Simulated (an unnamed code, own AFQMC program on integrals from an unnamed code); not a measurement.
# Al2H2 (singlet): AFQMC on the coupled-cluster ladder, cc-pVDZ, part 2 of 3

unnamed code, Gaussian basis, and an in-house AFQMC program on its integrals; all values are calculated; cc-pVDZ, frozen cores. Earlier steps stand in the parts before.

### Step 12. Phaseless AFQMC, CISD trial on RHF

It reads the integrals that the CCSD(T) run on this determinant wrote.

On the command line:

```sh
> afqmc ham --method phaseless --trial cisd --walkers 70 --populations 1 --least-time 40 --time-step 0.005 --steps-per-block 50 --equilibration-blocks 28 --max-blocks 300 --target-error 0.00034 --factor-cut 1e-05 --seed 7246 --release-times 0.24,0.51,0.99,1.62,2.4 --release-step 0.03 --release-every 4 --taylor-order 6
```

The log of the run:

```text
orbitals 36  electrons 4 4  factors 266 of 448
reference energy -484.91586454 Eh
CCSD correlation -0.15592729 Eh in 12 cycles, weight of the determinant in the CISD state 0.8321
energy of the start -485.071792 Eh
 block  time / (1/Eh)  mean weight  energy / Eh
     1     0.250  0.9992  -485.069805
     2     0.500  0.9988  -485.069657
     3     0.750  0.9998  -485.070263
     4     1.000  1.0003  -485.072085
     5     1.250  0.9993  -485.072692
     6     1.500  0.9999  -485.073183
     7     1.750  0.9997  -485.075080
     8     2.000  1.0003  -485.075294
     9     2.250  1.0008  -485.075035
    10     2.500  1.0005  -485.076351
    11     2.750  0.9991  -485.076438
    16     4.000  0.9978  -485.074371
    21     5.250  0.9994  -485.077552
    26     6.500  1.0006  -485.077724
    31     7.750  0.9994  -485.079148
    36     9.000  0.9998  -485.078666
    41    10.250  0.9991  -485.079713
    46    11.500  0.9997  -485.077551
    51    12.750  1.0016  -485.077960
    56    14.000  1.0002  -485.080191
    61    15.250  1.0010  -485.077324
    66    16.500  1.0010  -485.080291
    71    17.750  0.9992  -485.079572
    76    19.000  0.9997  -485.080532
    81    20.250  0.9985  -485.078842
    86    21.500  0.9991  -485.081724
    91    22.750  0.9997  -485.080321
    96    24.000  0.9989  -485.076872
   101    25.250  0.9993  -485.073827
   106    26.500  1.0009  -485.082445
   111    27.750  1.0007  -485.078457
   116    29.000  1.0012  -485.077510
   121    30.250  1.0001  -485.076098
   126    31.500  1.0005  -485.074923
   131    32.750  1.0011  -485.078209
   136    34.000  1.0008  -485.080086
   141    35.250  1.0022  -485.079399
   146    36.500  1.0001  -485.081891
   151    37.750  1.0013  -485.079630
   156    39.000  1.0014  -485.089270
   161    40.250  0.9988  -485.074858
   166    41.500  0.9998  -485.079770
   171    42.750  1.0002  -485.076203
   176    44.000  1.0003  -485.077044
   181    45.250  0.9993  -485.080079
   186    46.500  1.0008  -485.079187
   191    47.750  0.9989  -485.077578
   196    49.000  0.9983  -485.076837
   201    50.250  0.9993  -485.076447
   206    51.500  0.9998  -485.076010
   211    52.750  1.0016  -485.076036
   216    54.000  1.0004  -485.076167
blocks merged  error / Eh  count
     1  0.000191  190
     2  0.000234  95
     4  0.000287  47
     8  0.000321  23
    16  0.000392  11
released: time / (1/Eh)  energy / Eh  error  mean overlap
  0.24  -485.078736  0.000427  0.9977
  0.51  -485.078973  0.000445  0.9917
  0.99  -485.078527  0.000472  0.9922
  1.62  -485.078460  0.000446  1.0008
  2.40  -485.078727  0.000463  1.0025
energy -485.078635 +/- 0.000321 Eh
```

Energy -13199.6621 ± 0.0087 eV. Caveats: constraint bias not in the error. The error still grows with block length (0.0078 to 0.0107 eV), so the bar may be too small.

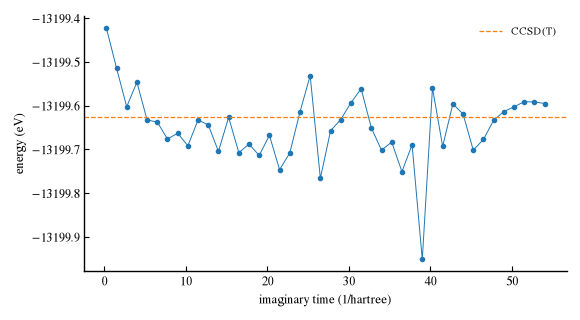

Block energies along the walk.

### Step 13. Phaseless AFQMC, single-determinant trial on RHF

It reads the integrals that the CCSD(T) run on this determinant wrote.

On the command line:

```sh
> afqmc ham --method phaseless --trial hf --walkers 140 --populations 1 --least-time 40 --time-step 0.005 --steps-per-block 20 --equilibration-blocks 112 --max-blocks 600 --target-error 0.00102 --factor-cut 1e-05 --seed 1464 --taylor-order 6
```

The log of the run:

```text
orbitals 36  electrons 4 4  factors 266 of 448
reference energy -484.91586454 Eh
CCSD correlation -0.15592729 Eh in 12 cycles, weight of the determinant in the CISD state 0.8321
energy of the start -484.915865 Eh
 block  time / (1/Eh)  mean weight  energy / Eh
     1     0.100  1.0002  -484.935486
     2     0.200  1.0004  -484.952308
     3     0.300  1.0021  -484.965638
     4     0.400  1.0002  -484.975421
     5     0.500  0.9996  -484.985818
     6     0.600  1.0005  -484.994217
     7     0.700  1.0012  -485.001512
     8     0.800  1.0003  -485.009617
     9     0.900  1.0004  -485.012931
    10     1.000  1.0001  -485.024324
    18     1.800  1.0004  -485.052308
    35     3.500  0.9996  -485.087393
    52     5.200  1.0007  -485.091246
    69     6.900  0.9993  -485.069948
    86     8.600  0.9998  -485.076657
   103    10.300  1.0005  -485.066012
   120    12.000  1.0017  -485.069193
   137    13.700  1.0005  -485.077631
   154    15.400  0.9993  -485.072048
   171    17.100  0.9998  -485.049195
   188    18.800  1.0002  -485.076564
   205    20.500  1.0024  -485.153591
   222    22.200  1.0006  -485.105171
   239    23.900  1.0007  -485.074056
   256    25.600  1.0006  -485.073438
   273    27.300  1.0013  -485.055747
   290    29.000  1.0005  -485.085508
   307    30.700  1.0005  -485.085226
   324    32.400  0.9994  -485.064720
   341    34.100  1.0007  -485.062082
   358    35.800  1.0026  -485.126162
   375    37.500  1.0000  -485.083924
   392    39.200  1.0007  -485.072913
   409    40.900  0.9997  -485.076348
   426    42.600  0.9998  -485.084289
   443    44.300  1.0001  -485.081878
   460    46.000  1.0002  -485.076879
   477    47.700  1.0000  -485.057214
   494    49.400  0.9996  -485.063034
   511    51.100  1.0001  -485.082126
   528    52.800  0.9999  -485.075007
   545    54.500  1.0021  -485.062516
   562    56.200  0.9997  -485.051904
   579    57.900  0.9998  -485.077974
   596    59.600  1.0017  -485.074956
   613    61.300  0.9998  -485.071552
   630    63.000  0.9999  -485.061766
   647    64.700  1.0000  -485.072415
   664    66.400  1.0006  -485.095139
   681    68.100  0.9996  -485.068518
   698    69.800  1.0008  -485.078390
blocks merged  error / Eh  count
     1  0.000596  600
     2  0.000794  300
     4  0.001047  150
     8  0.001336  75
    16  0.001683  37
    32  0.002175  18
    64  0.002473  9
energy -485.077992 +/- 0.002175 Eh
```

Energy -13199.6446 ± 0.0592 eV. The run doesn't count as converged. Caveats: constraint bias not in the error; error not settled; error above the target.

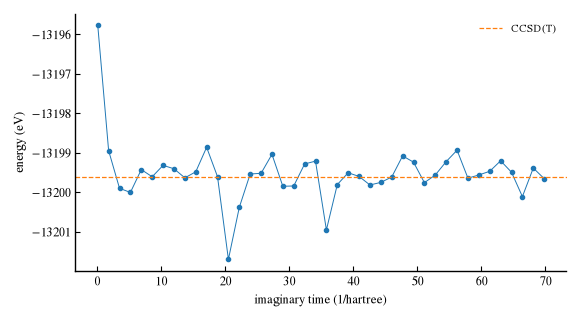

Block energies along the walk.

### Step 14. Free-projection AFQMC, CISD trial on RHF

It reads the integrals that the CCSD(T) run on this determinant wrote.

On the command line:

```sh
> afqmc ham --method free --trial cisd --walkers 70 --time-step 0.03 --max-blocks 80 --target-error 0.00034 --factor-cut 1e-05 --seed 6537 --times 0,0.3,0.6,1.2,1.8,2.4,3.6,4.8,6 --taylor-order 8
```

The log of the run:

```text
orbitals 36  electrons 4 4  factors 266 of 448
reference energy -484.91586454 Eh
CCSD correlation -0.15592729 Eh in 12 cycles, weight of the determinant in the CISD state 0.8321
repeat  energy at the last time / Eh  error
    10  -485.078706  0.000974
    20  -485.079343  0.000864
    30  -485.078676  0.000969
    40  -485.078802  0.000849
    50  -485.078951  0.000710
    60  -485.079183  0.000634
    70  -485.079345  0.000571
    80  -485.079691  0.000552
time / (1/Eh)  energy / Eh  error  mean overlap
  0.00  -485.071850  0.000161  1.2009
  0.30  -485.074132  0.000155  1.1990
  0.60  -485.075526  0.000171  1.1972
  1.20  -485.077092  0.000176  1.2009
  1.80  -485.078140  0.000226  1.1889
  2.40  -485.078395  0.000256  1.2049
  3.60  -485.078801  0.000316  1.2134
  4.80  -485.078888  0.000385  1.2249
  6.00  -485.079691  0.000552  1.1915
energy -485.079691 +/- 0.000552 Eh
```

Energy -13199.6908 ± 0.0150 eV. Caveats: remainder of the start not in the error; error above the target.

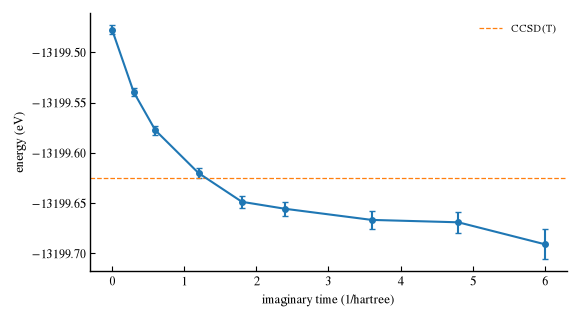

Energy against projection time, with error bars.

### Step 15. Phaseless AFQMC, first-order trial on RHF (settings varied)

It reads the integrals that the CCSD(T) run on this determinant wrote.

On the command line:

```sh
> afqmc ham --method phaseless --trial mp1 --walkers 2 --populations 1 --least-time 40 --time-step 0.02 --steps-per-block 50 --equilibration-blocks 3 --max-blocks 60 --target-error 0.00068 --factor-cut 1e-05 --seed 7651 --taylor-order 6
```

The log of the run:

```text
orbitals 36  electrons 4 4  factors 266 of 448
reference energy -484.91586454 Eh
CCSD correlation -0.15592729 Eh in 12 cycles, weight of the determinant in the CISD state 0.8321
energy of the start -485.032573 Eh
 block  time / (1/Eh)  mean weight  energy / Eh
     1     1.000  1.0414  -485.054222
     2     2.000  1.0418  -485.050889
     3     3.000  1.0129  -485.063508
     4     4.000  1.0276  -485.084565
     5     5.000  1.0218  -485.086411
     6     6.000  1.0162  -485.079685
     7     7.000  1.0320  -485.049045
     8     8.000  0.9978  -485.053087
     9     9.000  1.0006  -485.051388
    10    10.000  0.9988  -485.053874
    11    11.000  0.9990  -485.059626
    12    12.000  1.0020  -485.058029
    13    13.000  1.0221  -485.077693
    14    14.000  0.9771  -485.091723
    15    15.000  1.0210  -485.085401
    16    16.000  1.0231  -485.086345
    17    17.000  0.9909  -485.072160
    18    18.000  1.0084  -485.146526
    19    19.000  1.0265  -485.059131
    20    20.000  1.0224  -485.064447
    21    21.000  0.9717  -485.062772
    22    22.000  0.9668  -485.080827
    23    23.000  0.9841  -485.100631
    24    24.000  1.0358  -485.098212
    25    25.000  1.0393  -485.084196
    26    26.000  0.9956  -485.090208
    27    27.000  0.9760  -485.078760
    28    28.000  1.0109  -485.050398
    29    29.000  1.0348  -485.066592
    30    30.000  0.9863  -485.064257
    31    31.000  1.0101  -485.051289
    32    32.000  0.9503  -485.072234
    33    33.000  0.9767  -485.069383
    34    34.000  1.0427  -485.053810
    35    35.000  1.0166  -485.075391
    36    36.000  0.9332  -485.071094
    37    37.000  1.0302  -485.065129
    38    38.000  1.0284  -485.063477
    39    39.000  0.9879  -485.054379
    40    40.000  1.0188  -485.065924
    41    41.000  0.9993  -485.080024
    42    42.000  0.9695  -485.081367
    43    43.000  1.0057  -485.078856
    44    44.000  1.0147  -485.101102
    45    45.000  1.0050  -485.079179
    46    46.000  1.0122  -485.077487
    47    47.000  0.9828  -485.084718
    48    48.000  1.0164  -485.108865
    49    49.000  1.0127  -485.055554
    50    50.000  1.0122  -485.088533
    51    51.000  1.0143  -485.222517
    52    52.000  1.0032  -485.062346
    53    53.000  1.0012  -485.053366
    54    54.000  1.0143  -485.057379
    55    55.000  0.9996  -485.067227
    56    56.000  0.9862  -485.045820
    57    57.000  0.9879  -485.048053
    58    58.000  1.0384  -485.074953
    59    59.000  0.9855  -485.060356
    60    60.000  0.9716  -485.061159
    61    61.000  1.0306  -485.057963
    62    62.000  0.9968  -485.084318
    63    63.000  1.0108  -485.059447
blocks merged  error / Eh  count
     1  0.003422  60
     2  0.003754  30
     4  0.004367  15
energy -485.074515 +/- 0.003754 Eh
```

Energy -13199.5500 ± 0.1021 eV. The run doesn't count as converged. Caveats: constraint bias not in the error; error not settled; error above the target.

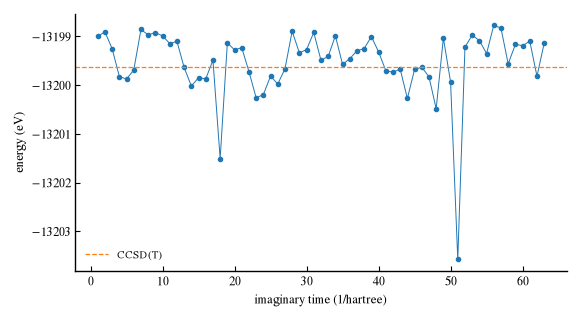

Block energies along the walk.

### Step 16. UHF

in.yaml

```yaml
crystal:
  periodic: [false, false, false]
  atoms:
    - {symbol: Al, position_ang: [0.000000, -0.153504, 1.308389]}
    - {symbol: Al, position_ang: [0.000000, 0.153504, -1.308389]}
    - {symbol: H, position_ang: [0.000000, 1.143898, 2.282516]}
    - {symbol: H, position_ang: [0.000000, -1.143898, -2.282516]}
basis:
  gaussian: {orbitals: cc-pVDZ}
magnetization: {spin_polarized: true, initial_magnetization: 0}
hamiltonian: {xc: hf}
output: {orbitals: {seedname: orbitals}}
```

On the command line:

```sh
> dft run in.yaml --threads 1 --pin off --events-out ev --progress --plain --max-ram 1843MiB
```

The log of the run, shortened:

```text
Functional definition: HF
  name "HF"
  cite "Fock, Z. Phys. 61, 126 (1930) doi:10.1007/BF01340294"
  parent pbe
[...]
448 factors; integrals over basis functions are off by at most 1.1e-3 eV
[...]
mean field -13195.60973580 eV, -484.9297134851 hartree, gradient 1.3e-5 eV, S^2 0.726394; 5 other end points of the search recorded, 0 dependent functions left out
reference -13195.60973580 eV, -484.9297134851 hartree; 14, 14 occupied and 32, 32 virtual orbitals, 448 factors
Total energy: -13195.60973580 eV, -484.9297134851 hartree
```

Wall time 0.99 s (1 thread of Arm Neoverse V1, shared host).

From the report: ⟨S²⟩ of the determinant 0.726 (pure singlet: 0.00). The determinant is far from a pure spin state, so its energy mixes those of several spin states (harmless only where they are near-degenerate, as at dissociation).

### Step 17. CCSD(T) on UHF

Edit in.yaml of step 16 so:

```diff
@@ -10,3 +10,2 @@
 magnetization: {spin_polarized: true, initial_magnetization: 0}
-hamiltonian: {xc: hf}
-output: {orbitals: {seedname: orbitals}}
+correlation: {method: ccsd_t, electrons: outside_noble_gas, hamiltonian_folder: ham}
```

The command is unchanged.

The log of the run, shortened:

```text
Functional definition: HF
  name "HF"
  cite "Fock, Z. Phys. 61, 126 (1930) doi:10.1007/BF01340294"
  parent pbe
[...]
448 factors; integrals over basis functions are off by at most 1.1e-3 eV
[...]
mean field -13195.60973580 eV, -484.9297134851 hartree, gradient 4.0e-6 eV, S^2 0.726394; 16 other end points of the search recorded, 0 dependent functions left out
[...]
reference -13195.60973580 eV, -484.9297134851 hartree; 4, 4 occupied and 32, 32 virtual orbitals, 448 factors
second order -2.61640090 eV of doubles, -0.00000000 eV of singles
cycle   1  -3.77327192 eV  change    2.8e-4 eV  update   8.3e-3
[...]
cycle  12  -3.80590861 eV  change   -1.9e-6 eV  update   4.6e-6
perturbative correction -0.15904228 eV, -0.0058446961 hartree
Total energy: -13199.57468669 eV, -485.0754227429 hartree
```

It took 4.1 s on 1 thread of Arm Neoverse V1, shared host.

From the report: ⟨S²⟩ of the determinant 0.726 (pure singlet: 0.00); correlation -3.9650 eV; T1 0.097; largest double amplitude 0.23. The determinant is far from a pure spin state, so its energy mixes those of several spin states (harmless only where they are near-degenerate, as at dissociation).

This run also writes the integrals to the folder ham.

### Step 18. CCSDT(Q) on UHF

Edit in.yaml of step 17 so:

```diff
@@ -10,2 +10,2 @@
 magnetization: {spin_polarized: true, initial_magnetization: 0}
-correlation: {method: ccsd_t, electrons: outside_noble_gas, hamiltonian_folder: ham}
+correlation: {method: ccsdt_q, electrons: outside_noble_gas}
```

Launched as before.

The log of the run, shortened:

```text
Functional definition: HF
  name "HF"
  cite "Fock, Z. Phys. 61, 126 (1930) doi:10.1007/BF01340294"
  parent pbe
[...]
863 factors; integrals over basis functions are off by at most 1.4e-7 eV
[...]
mean field -13195.60976864 eV, -484.9297146920 hartree, gradient 4.6e-6 eV, S^2 0.726396; 16 other end points of the search recorded, 0 dependent functions left out
[...]
reference -13195.60976864 eV, -484.9297146920 hartree; 4, 4 occupied and 32, 32 virtual orbitals, 863 factors
second order -2.61644722 eV of doubles, -0.00000000 eV of singles
cycle   1  -3.24588269 eV  change   -6.3e-1 eV  update   9.1e-2
[...]
cycle  24  -4.04961532 eV  change   -1.2e-7 eV  update   2.1e-7
perturbative correction -0.01646477 eV, -0.0006050692 hartree
Total energy: -13199.67584873 eV, -485.0791403794 hartree
```

Wall time 16 s (1 thread of Arm Neoverse V1, shared host).

From the report: ⟨S²⟩ of the determinant 0.726 (pure singlet: 0.00); correlation -4.0661 eV; T1 0.127; largest double amplitude 0.33. The determinant is far from a pure spin state, so its energy mixes those of several spin states (harmless only where they are near-degenerate, as at dissociation).

(Continued in part 3 of 3.)
